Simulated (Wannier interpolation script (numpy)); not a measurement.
# Hall conductivity of ferromagnetic Co

Cobalt (Co), hexagonal, space group P6₃/mmc (No. 194), with a = 2.507 Å and c = 4.070 Å. The ferromagnetic state has a spin moment of 3.32 μB a primitive cell. The run is a PBE calculation with spin–orbit coupling in the unnamed code; Wannier functions (6 × 6 × 4 k-points) carry it to the 78 × 78 × 52 points of the sum, with Fermi occupations at 100 K. Moments lie along the c axis. Positive values count along the magnetisation (the majority spins point the other way).

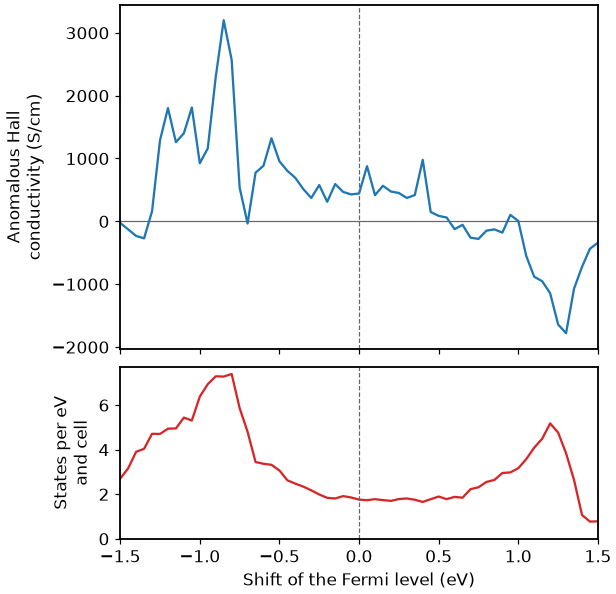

At the Fermi level the anomalous Hall conductivity is 443 S/cm. A shift by up to 0.1 eV either way takes it anywhere between 416 and 878 S/cm. The curve lies farthest from zero at −0.85 eV, with 3200 S/cm. Other potentials or Wannier functions can move such values by a tenth or more. Small kinks in the curve can come from the finite mesh. The lower panel shows the density of states on the same axis. About 480 S/cm is measured for hexagonal cobalt, as quoted by X. Wang and co-workers, arXiv:0708.0858 (2007), who compute 477 S/cm. The value here has the right sign and lies within a fifth of the measured one. The horizontal axis shifts the Fermi level through fixed bands, a rough stand-in for doping or alloying. This is the intrinsic part alone; skew scattering and side jump are left out.

Cost of the run (Wannier interpolation script, sums over meshes up to 78×78×52, PBE, spin-orbit, Co, 2 atoms, k-mesh 6×6×4, cutoff 1040 eV): 1.7 min of wall time on 2 threads of Arm Neoverse V2, shared host. The earlier runs whose files it reads are not counted.
